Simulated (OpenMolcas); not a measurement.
# Multiconfigurational calculation, with input and output: V⁴⁺

V⁴⁺, among 4 point charges of −2 e at 1.87 Å, tetrahedron (Td), whose field is part of the energies. Computed at this level: state-averaged SS-CASPT2, IPEA shift 0.25, imaginary shift 0.1 hartree, closed shells 3s 3p correlated, active space 1 electron in the shell 3d, basis ANO-RCC-VDZP, DKH2 scalar Hamiltonian, spin-orbit coupling by RASSI with atomic mean-field integrals (OpenMolcas).

**Input**
```
&GATEWAY
Coord
1

V 0.0 0.0 0.0
Basis=ANO-RCC-VDZP
Group=NoSym
NoMove
AngMom=0.0 0.0 0.0
AMFI
XField
4 Angstrom 0
1.079645 1.079645 1.079645 -2.000000
1.079645 -1.079645 -1.079645 -2.000000
-1.079645 1.079645 -1.079645 -2.000000
-1.079645 -1.079645 1.079645 -2.000000
&SEWARD
&RASSCF
FileOrb=start.orb
Symmetry=1
Spin=2
nActEl=1 0 0
Inactive=9
Ras2=5
CIRoot=5 5 1
SDav=5
CIMx=300
Iter=120 100
PrWF=0.3
OrbListing=Nothing
MaxOrb=0
>>> COPY $Project.JobIph JOB001
&RASSI
NrOfJobIphs=1 5
1 2 3 4 5
IphNames
JOB001
EJob
SpinOrbit
DIPRint=1.0
SOCoupling=1000.0
Subsets=2
Property=9
'ANGMOM' 1 'ANGMOM' 2 'ANGMOM' 3 'MLTPL  1' 1 'MLTPL  1' 2 'MLTPL  1' 3
'AMFI' 1 'AMFI' 2 'AMFI' 3
SOProperty=3
'ANGMOM' 1 'ANGMOM' 2 'ANGMOM' 3
>>> COPY JOB001 $Project.JobIph
&CASPT2
Multistate=5 1 2 3 4 5
NoMult
Frozen=5
IPEA=0.25
Imaginary=0.1
MaxIter=60
WThr=0.0 0.3 0.05
PrWF=0.5
NoMix
```

The file start.orb holds starting orbitals from an earlier step. A driver script formed the levels outside the program, from RASSI's spin-orbit matrix and the CASPT2 energies (for multi-state variants, the effective Hamiltonian), averaged over the components of each term or state. The log and the time are those of the CASPT2 step.

Launched with:
```bash
OMP_NUM_THREADS=1 MOLCAS_MEM=1689 MOLCAS_PROJECT=a pymolcas a.inp > a.log  # once for each step of the input, in one work folder
```

**The program's output (extracts)**
```
--- CASPT2 ---
Orbital specifications:
      -----------------------

      Symmetry species                           1
                                                 a
      Frozen orbitals                            5
      Inactive orbitals                          4
      Active orbitals                            5
      Secondary orbitals                        20
      Deleted orbitals                           0
      Number of basis functions                 34
Type of calculation                        SS-CASPT2
      Fock operator                              state-specific
      IPEA shift                                 0.25
      Real shift                                 0.00
      Imaginary shift                            0.10
      The input orbitals will be transformed to quasi-canonical
Reference energy:        -953.7510388573
      E2 (Non-variational):      -0.1936953513
      Shift correction:          -0.0000671072
      E2 (Variational):          -0.1937624585
      Total energy:            -953.9448013158
      Residual norm:              0.0000002745
      Reference weight:           0.96617
      Contributions to the CASPT2 correlation energy
      Active & Virtual Only:         -0.0000000000
      One Inactive Excited:          -0.0367365684
      Two Inactive Excited:          -0.1569587828
Reference energy:        -953.7510388573
      E2 (Non-variational):      -0.1936319160
      Shift correction:          -0.0000669787
      E2 (Variational):          -0.1936988946
      Total energy:            -953.9447377519
      Residual norm:              0.0000002718
      Reference weight:           0.96620
      Contributions to the CASPT2 correlation energy
      Active & Virtual Only:         -0.0000000000
      One Inactive Excited:          -0.0366710721
      Two Inactive Excited:          -0.1569608439
::    CASPT2 Root  1     Total energy:   -953.94480132
::    CASPT2 Root  2     Total energy:   -953.94473775
::    CASPT2 Root  3     Total energy:   -953.93474830
::    CASPT2 Root  4     Total energy:   -953.93429840
::    CASPT2 Root  5     Total energy:   -953.93474825
```

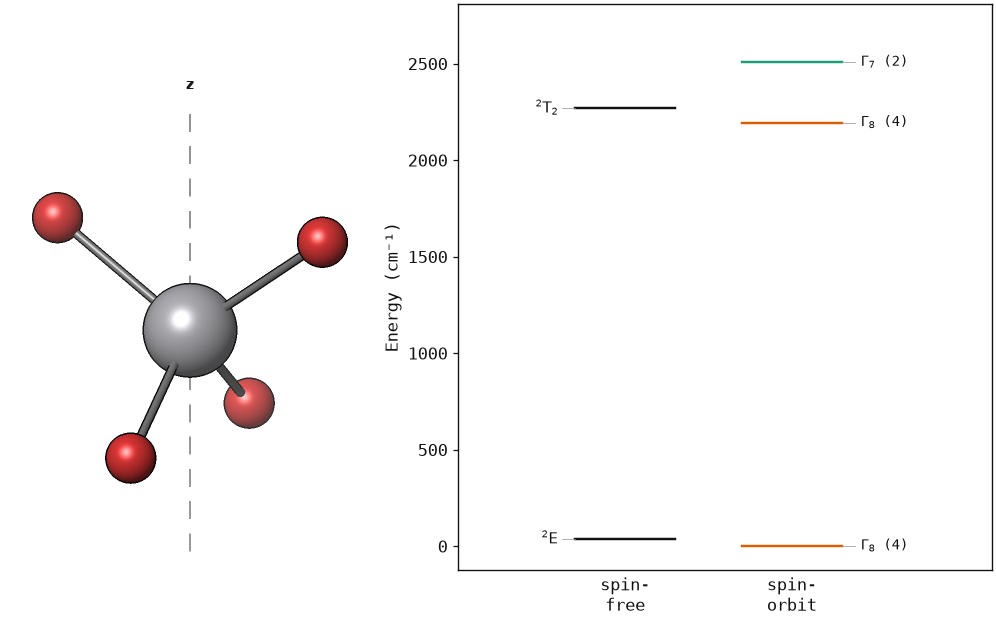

**Figure 1.** V⁴⁺ (3d) among 4 point charges of −2 e at 1.87 Å, arranged as: tetrahedron (Td), with its levels. Labels give the representation in O, Td, D4 or D3 as the site allows (double group for half-integer spin) where it could be assigned and, in brackets, the degeneracy; spin-free states, where drawn, share the zero of the spin-orbit levels. The ground level is Γ₈, 4-fold degenerate, 100 % from states of spin multiplicity 2. The next level lies at 2,190 cm⁻¹ (Γ₈). The lowest spin-free state is ²E, from the free-ion D term; of the same spin there follows at 2,230 cm⁻¹ (²T₂) above it. A ligand-field fit to the spin-free states gives |10Dq| = 2,230 cm⁻¹.

**Key numbers**

| quantity | value |
| --- | --- |
| outcome | converged |
| energy of the lowest spin-free term | −953.94477 hartree |
| energy of the lowest spin-orbit level | −953.94495 hartree |
| CASPT2 correlation energy | −0.1937 hartree |
| largest spread among components of a term | 98.7 cm⁻¹ |
| lowest reference weight | 0.966 |
| hardware | 1 thread of Arm Neoverse V1, 24 GiB of memory available, shared host |
| wall time | 0.62 s |

**Notes**

The components of ²T2, which symmetry makes degenerate, are split by 99 cm⁻¹ in CASPT2. This is an artefact; the levels of such states rest on averages and are uncertain by about as much. Limits: point charges lack covalency, field too small at true ligand charges.
